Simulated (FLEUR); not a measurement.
**Collinear magnetic orders of GdSe with FLEUR**

Does GdSe prefer parallel or opposed moments?

Program: FLEUR MaX-R8.1. Level of theory: PBE with U = 6.7 eV, J = 0.7 eV on Gd f; all-electron FLAPW, Dirac cores, scalar-relativistic bands. Results are calculated unless marked as measured.

## (1) Starting point

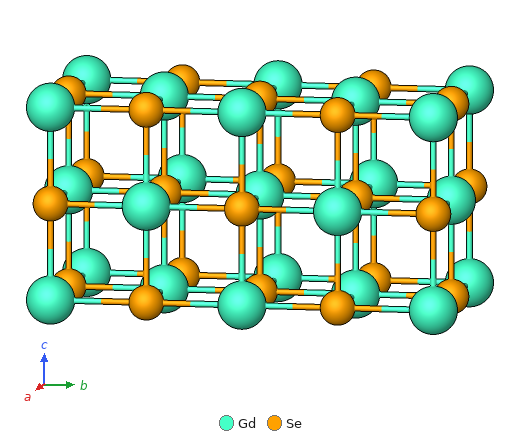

Start, viewed slightly off an axis; gadolinium teal, selenium orange. 1×2×1 cells are drawn. This picture shows the conventional cell, with its axes. Some periodic images of atoms are drawn too.

As a file:

```cif
data_structure
_symmetry_space_group_name_H-M 'Fm-3m'
_symmetry_Int_Tables_number 225
_cell_length_a 5.7710
_cell_length_b 5.7710
_cell_length_c 5.7710
_cell_angle_alpha 90.000
_cell_angle_beta 90.000
_cell_angle_gamma 90.000
_cell_volume 192.20
loop_
_atom_site_label
_atom_site_type_symbol
_atom_site_symmetry_multiplicity
_atom_site_Wyckoff_symbol
_atom_site_fract_x
_atom_site_fract_y
_atom_site_fract_z
_atom_site_occupancy
Gd1 Gd 4 a 0.00000 0.00000 0.00000 1
Se1 Se 4 b 0.50000 0.00000 0.00000 1
```

## (2) Start 1: ferro +

The parallel start is the test of whether parallel moments hold. The U counters the self-interaction that shrinks the moments of a localised shell.

The file n_mmp_mat seeds the f occupations with whole cubic orbitals by Hund's first rule, so that the U acts from the first pass. inpgen writes inp.xml from crystal.txt; cutoffs, mixing, functional, smearing and local orbitals are then set in the file. The k list default-1 (kpts.xml, not shown) is a Γ-centred 6×6×6 mesh; where the ranks do not divide the number of points, some are split in two of half the weight.

Contents of inp.xml:

```
<?xml version="1.0" encoding="UTF-8" standalone="no"?>
<fleurInput fleurInputVersion="0.39">
   <comment>
      GdSe
   </comment>
   <calculationSetup>
      <cutoffs Kmax="3.6" Gmax="10.8" GmaxXC="10.8" numbands="0"/>
      <scfLoop itmax="130" minDistance="0.0001" maxIterBroyd="15" imix="Anderson" alpha="0.05" precondParam="0.0" spinf="2.0" sdNocoIR="T"/>
      <coreElectrons ctail="T" frcor="F" kcrel="0" coretail_lmax="0"/>
      <xcFunctional name="pbe" relativisticCorrections="F"/>
      <magnetism jspins="2"/>
      <soc l_soc="F" theta="0.0" phi="0.0" spav="F"/>
      <expertModes spex="0" secvar="F"/>
      <geometryOptimization l_f="F" forcealpha="1.0" forcemix="BFGS" epsdisp="0.00001" epsforce="0.00001"/>
      <ldaU l_linMix="F" mixParam="0.05" spinf="1.0"/>
   </calculationSetup>
   <cell>
      <bzIntegration valenceElectrons="34.0" mode="hist" fermiSmearingEnergy="0.00183747">
         <kPointListSelection listName="default-1"/>
         <xi:include xmlns:xi="http://www.w3.org/2001/XInclude" href="kpts.xml"> </xi:include>
      </bzIntegration>
      <xi:include xmlns:xi="http://www.w3.org/2001/XInclude" href="sym.xml"> </xi:include>
      <bulkLattice scale="1.0">
         <bravaisMatrix>
            <row-1>    0.0000000000000000     5.4528047325332993     5.4528047325332993</row-1>
            <row-2>    5.4528047325332993     0.0000000000000000     5.4528047325332993</row-2>
            <row-3>    5.4528047325332993     5.4528047325332993     0.0000000000000000</row-3>
         </bravaisMatrix>
      </bulkLattice>
   </cell>
   <atomSpecies>
      <species name="Gadolinium7.000" element="Gd" atomicNumber="64">
         <mtSphere radius="2.66" gridPoints="879" logIncrement="0.015"/>
         <atomicCutoffs lmax="10" lnonsphr="8"/>
         <electronConfig flipSpins="F">
            <coreConfig>(1s1/2) (2s1/2) (2p1/2) (2p3/2) (3s1/2) (3p1/2) (3p3/2) (4s1/2) (3d3/2) (3d5/2) (4p1/2) (4p3/2) (4d3/2) (4d5/2)</coreConfig>
            <valenceConfig>(5s1/2) (5p1/2) (5p3/2) (6s1/2) (4f5/2) (4f7/2) (5d3/2) (5d5/2)</valenceConfig>
            <stateOccupation state="(4f5/2)" spinUp="2.5" spinDown="0.5"/>
            <stateOccupation state="(4f7/2)" spinUp="4.0" spinDown="0.0"/>
            <stateOccupation state="(5d3/2)" spinUp="0.4" spinDown="0.0"/>
            <stateOccupation state="(5d5/2)" spinUp="0.6" spinDown="0.0"/>
         </electronConfig>
         <energyParameters s="6" p="6" d="5" f="4"/>
         <ldaU l="3" U="6.7" J="0.7" l_amf="F"/>
         <lo type="SCLO" l="0" n="5" eDeriv="0"/>
         <lo type="SCLO" l="1" n="5" eDeriv="0"/>
      </species>
      <species name="Selenium (Se)" element="Se" atomicNumber="34">
         <mtSphere radius="2.66" gridPoints="879" logIncrement="0.014"/>
         <atomicCutoffs lmax="10" lnonsphr="8"/>
         <electronConfig flipSpins="F">
            <coreConfig>(1s1/2) (2s1/2) (2p1/2) (2p3/2) (3s1/2) (3p1/2) (3p3/2)</coreConfig>
            <valenceConfig>(4s1/2) (3d3/2) (3d5/2) (4p1/2) (4p3/2)</valenceConfig>
            <stateOccupation state="(4p1/2)" spinUp="0.666667" spinDown="0.666667"/>
            <stateOccupation state="(4p3/2)" spinUp="1.333333" spinDown="1.333333"/>
         </electronConfig>
         <energyParameters s="4" p="4" d="3" f="4"/>
      </species>
   </atomSpecies>
   <atomGroups>
      <atomGroup species="Gadolinium7.000">
         <relPos label="                   1">.0000000000 .0000000000 .0000000000</relPos>
         <force calculate="T" relaxXYZ="TTT"/>
      </atomGroup>
      <atomGroup species="Selenium (Se)">
         <relPos label="                   2">1.000/2.000 1.000/2.000 1.000/2.000</relPos>
         <force calculate="T" relaxXYZ="TTT"/>
      </atomGroup>
   </atomGroups>
   <output dos="F" band="F" slice="F">
      <bandDOS minEnergy="-.5*Htr" maxEnergy="0.5*Htr" sigma="0.015" storeEVData="T"/>
      <plotting iplot="0" polar="F">
         <plot TwoD="T" vec1="  1.0  0.0  0.0" vec2="  0.0  1.0  0.0" vec3="  0.0  0.0  1.0" zero="  0.0  0.0  0.0" file="plot"/>
      </plotting>
      <moessbauerParams electricFieldGradient="F" isomerShift="F" coreHyperfine="F" valenceHyperfine="F"/>
   </output>
</fleurInput>
```

Contents of crystal.txt:

```
GdSe
&input film=F cartesian=F /
0.00000000000  2.88550000000  2.88550000000
2.88550000000  0.00000000000  2.88550000000
2.88550000000  2.88550000000  0.00000000000
1.8897261246
1.0 1.0 1.0

2
64 0.00000000000  0.00000000000  0.00000000000 : 7.000
34 0.50000000000  0.50000000000  0.50000000000

&kpt div1=6 div2=6 div3=6 gamma=T /
```

Command:

```sh
OMP_NUM_THREADS=1 inpgen -f crystal.txt > inpgen.log  # inp.xml is then edited as shown
OMP_NUM_THREADS=1 mpirun -n 4 fleur_MPI > fleur.log
```

The program printed:

```text
Welcome to FLEUR        (www.flapw.de)
      MaX-Release 8.1          (www.max-centre.eu)

 ========== k-point set info ==========
 Selected k-point list: default-1
 k-point list type: mesh
 6 x 6 x 6
 Number of k points: 16

 ------------Calculation Setup---------------------------
 Number of MPI-tasks      :            4
 Number of PE/node        :            4
 Number of OMP-threads    :            1
 k-points in parallel     :            4
 pe's per k-point         :            1
 No of k-point loops      :            4
 Eigenvalue solver        :       lapack
 Number of basis functions:          280
 Approximate size of matrices (H+S) per k-point:         0.001 GB
 --------------------------------------------------------
 Iteration:     1   Distance:      22.48917726 me/bohr^3
 Iteration:     2   Distance:      21.42926463 me/bohr^3
 Iteration:     3   Distance:       3.05825645 me/bohr^3
 Iteration:     4   Distance:       0.95152559 me/bohr^3
 Iteration:     5   Distance:       0.90164736 me/bohr^3
 Iteration:     6   Distance:       0.30599924 me/bohr^3
 Iteration:     7   Distance:       0.23447970 me/bohr^3
 Iteration:     8   Distance:       0.20400489 me/bohr^3
 Iteration:     9   Distance:       0.05321454 me/bohr^3
 Iteration:    10   Distance:       0.05492503 me/bohr^3
 Iteration:    11   Distance:       0.01807566 me/bohr^3
 Iteration:    12   Distance:       0.01975339 me/bohr^3
 Iteration:    13   Distance:       0.00286152 me/bohr^3
 Iteration:    14   Distance:       0.00198570 me/bohr^3
 Iteration:    15   Distance:       0.00071450 me/bohr^3
 Iteration:    16   Distance:       0.00068968 me/bohr^3
 Iteration:    17   Distance:       0.00034629 me/bohr^3
 Iteration:    18   Distance:       0.00008124 me/bohr^3

 ********************************************************************
 Run finished successfully
 Stop message:
   all done
 ********************************************************************

--- out.xml (last complete iteration) ---
<iteration numberForCurrentRun="   18" overallNumber="   18">
         [... left out ...]
         <bandgap value="0.0424245520" units="eV"/>
         <sumValenceSingleParticleEnergies value="-17.6587848209" units="Htr"/>
         <FermiEnergy value="0.4086301968" units="Htr"/>
         <valenceDensity>
            <mtCharges spin="1">
               <mtCharge atomType="1" total="11.4594793" s="1.0478485" p="2.9428480" d="0.4973902" f="6.9684362"/>
               <mtCharge atomType="2" total="7.6828795" s="0.8668298" p="1.7871996" d="5.0166601" f="0.0087544"/>
            </mtCharges>
            <mtCharges spin="2">
               <mtCharge atomType="1" total="4.3799708" s="1.0391619" p="2.9178517" d="0.3674141" f="0.0525416"/>
               <mtCharge atomType="2" total="7.7245167" s="0.8686138" p="1.8320071" d="5.0146548" f="0.0068881"/>
            </mtCharges>
            <spinDependentCharge spin="1" total="20.5632637" interstitial="1.4209049" mtSpheres="19.1423588"/>
            <spinDependentCharge spin="2" total="13.4367363" interstitial="1.3322488" mtSpheres="12.1044875"/>
            <totalCharge value="34.0000000001"/>
         </valenceDensity>
         [... left out ...]
         <allElectronCharges>
            <spinDependentCharge spin="1" total="52.5632637" interstitial="1.4209214" mtSpheres="51.1423423"/>
            <spinDependentCharge spin="2" total="45.4367363" interstitial="1.3322680" mtSpheres="44.1044683"/>
            <totalCharge value="97.9999999877"/>
         </allElectronCharges>
         <magneticMomentsInMTSpheres units="muBohr">
            <globalMagMoment atomType="1" vec="0.00000   0.00000   7.07951"/>
            <localMagMoment atomType="1" vec="0.00000   0.00000   7.07951"/>
            <globalMagMoment atomType="2" vec="0.00000   0.00000  -0.04164"/>
            <localMagMoment atomType="2" vec="0.00000   0.00000  -0.04164"/>
         </magneticMomentsInMTSpheres>
         <moessbauerParams unitsHFF="kG" unitsIS="e/bohr^3" unitsEFG="Htr/bohr^2">
         </moessbauerParams>
         <totalEnergy value="   -13710.8806820701" units="Htr">
            <sumOfEigenvalues value="    -8343.9299285734">
               <coreElectrons value="-8326.2711437524"/>
               <valenceElectrons value="-17.6587848209"/>
            </sumOfEigenvalues>
            <densityCoulombPotentialIntegral value="-22692.0072665771"/>
            <densityEffectivePotentialIntegral value="-23134.0727106681"/>
            <chargeDenXCDenIntegral value="-338.5788132712"/>
            <FockExchangeEnergyValence value="0.0000000000"/>
            <FockExchangeEnergyCore value="0.0000000000"/>
            <atomTypeDependentContributions atomType="1">
               <electronNucleiInteractionDifferentMTs value="13840.7140299432"/>
               <MadelungTerm value="-33.7295789351"/>
            </atomTypeDependentContributions>
            <atomTypeDependentContributions atomType="2">
               <electronNucleiInteractionDifferentMTs value="2933.2330420286"/>
               <MadelungTerm value="-9.5292119103"/>
            </atomTypeDependentContributions>
            <dftUCorrection value="-0.7648452121"/>
            <tkbTimesEntropy value="0.0003057434"/>
            <freeEnergy value="-13710.8809878135"/>
            <extrapolationTo0K value="-13710.8808349418"/>
         </totalEnergy>
         <ldaUDensityMatrix>
            <densityMatrixFor spin="1" atomType="1" uIndex="1" l="3" U="6.70000000" J="0.70000000">
               (+0.99617,+0.00000) (+0.00000,+0.00000) (+0.00000,+0.00000) (+0.00000,+0.00000) (+0.00136,+0.00000) (+0.00000,+0.00000) (+0.00000,+0.00000)
               (+0.00000,+0.00000) (+0.99398,+0.00000) (+0.00000,+0.00000) (+0.00000,+0.00000) (+0.00000,+0.00000) (+0.00043,+0.00000) (+0.00000,+0.00000)
               (+0.00000,+0.00000) (+0.00000,+0.00000) (+0.99546,+0.00000) (+0.00000,+0.00000) (+0.00000,+0.00000) (+0.00000,+0.00000) (+0.00136,+0.00000)
               (+0.00000,+0.00000) (+0.00000,+0.00000) (+0.00000,+0.00000) (+0.99722,+0.00000) (+0.00000,+0.00000) (+0.00000,+0.00000) (+0.00000,+0.00000)
               (+0.00136,+0.00000) (+0.00000,+0.00000) (+0.00000,+0.00000) (+0.00000,+0.00000) (+0.99546,+0.00000) (+0.00000,+0.00000) (+0.00000,+0.00000)
               (+0.00000,+0.00000) (+0.00043,+0.00000) (+0.00000,+0.00000) (+0.00000,+0.00000) (+0.00000,+0.00000) (+0.99398,+0.00000) (+0.00000,+0.00000)
               (+0.00000,+0.00000) (+0.00000,+0.00000) (+0.00136,+0.00000) (+0.00000,+0.00000) (+0.00000,+0.00000) (+0.00000,+0.00000) (+0.99617,+0.00000)
            </densityMatrixFor>
            <densityMatrixFor spin="2" atomType="1" uIndex="1" l="3" U="6.70000000" J="0.70000000">
               (+0.00877,+0.00000) (+0.00000,+0.00000) (+0.00000,+0.00000) (+0.00000,+0.00000) (+0.00348,+0.00000) (+0.00000,+0.00000) (+0.00000,+0.00000)
               (+0.00000,+0.00000) (+0.00480,+0.00000) (+0.00000,+0.00000) (+0.00000,+0.00000) (+0.00000,+0.00000) (-0.00052,+0.00000) (+0.00000,+0.00000)
               (+0.00000,+0.00000) (+0.00000,+0.00000) (+0.00697,+0.00000) (+0.00000,+0.00000) (+0.00000,+0.00000) (+0.00000,+0.00000) (+0.00348,+0.00000)
               (+0.00000,+0.00000) (+0.00000,+0.00000) (+0.00000,+0.00000) (+0.01147,+0.00000) (+0.00000,+0.00000) (+0.00000,+0.00000) (+0.00000,+0.00000)
               (+0.00348,+0.00000) (+0.00000,+0.00000) (+0.00000,+0.00000) (+0.00000,+0.00000) (+0.00697,+0.00000) (+0.00000,+0.00000) (+0.00000,+0.00000)
               (+0.00000,+0.00000) (-0.00052,+0.00000) (+0.00000,+0.00000) (+0.00000,+0.00000) (+0.00000,+0.00000) (+0.00480,+0.00000) (+0.00000,+0.00000)
               (+0.00000,+0.00000) (+0.00000,+0.00000) (+0.00348,+0.00000) (+0.00000,+0.00000) (+0.00000,+0.00000) (+0.00000,+0.00000) (+0.00877,+0.00000)
            </densityMatrixFor>
         </ldaUDensityMatrix>
         <ldaUDensityMatrixConvergence>
            <distance spin="1" distance="0.000000"/>
            <distance spin="2" distance="0.000000"/>
         </ldaUDensityMatrixConvergence>
         <densityConvergence units="me/bohr^3">
            <chargeDensity spin="1" distance="0.0000533379"/>
            <chargeDensity spin="2" distance="0.0000521050"/>
            <overallChargeDensity distance="0.0000672283"/>
            <spinDensity distance="0.0000812409"/>
         </densityConvergence>
      </iteration>
```

Wall time 13 s (4 MPI ranks of Intel Xeon Platinum 8488C (Sapphire Rapids), shared host); peak memory 0.27 GiB; 49 s of CPU time.

Spin moment in the muffin-tin sphere by atom:

| atom | spin moment in the muffin-tin sphere (μB) |
| --- | --- |
| Gd1 | 7.08 |
| Se2 | -0.04 |

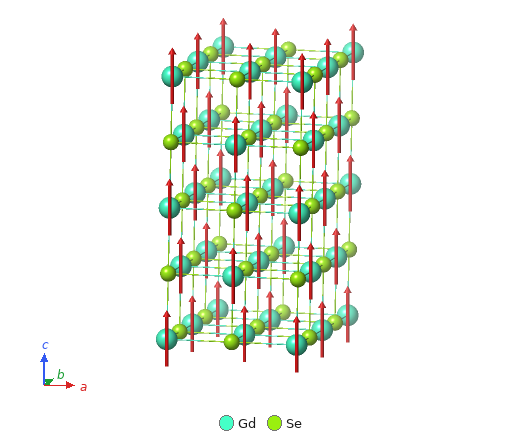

Spin moment in the muffin-tin sphere as arrows, the longest 7.08 μB. Up and down stand for the sign. Arrows give size and sign along the axis of quantisation, drawn up and down the page. 1×2×2 conventional cells are drawn. Some periodic images of atoms are drawn too.

Numbers from this step:

| Property | Result |
| --- | --- |
| free energy | -373092.0783 eV |
| program's band gap on this mesh (in a metal only a level spacing) | 0.04242 eV |
| magnetization | 7.127 μB |
| final state | ferromagnetic |

After 18 cycles the largest moment stands at 7.08 μB.

(Continued in part 2 of 3.)

[Logs and program files are shortened in this print: banners, set-up blocks, solver, clock and traceback lines can be left out without a mark of their own.]

[Logs are printed without paths, hosts, clocks, repeated set-up lines and the standing remarks that a program may print on its own settings, such as how far it seeks lower states.]

[Hosts, paths, dates, database ids (printed as entryN), source tags and the programs' standing remarks are cut or masked in the printed files.]

[Where a cell is said to come from a database of computed structures, the database is the Materials Project.]
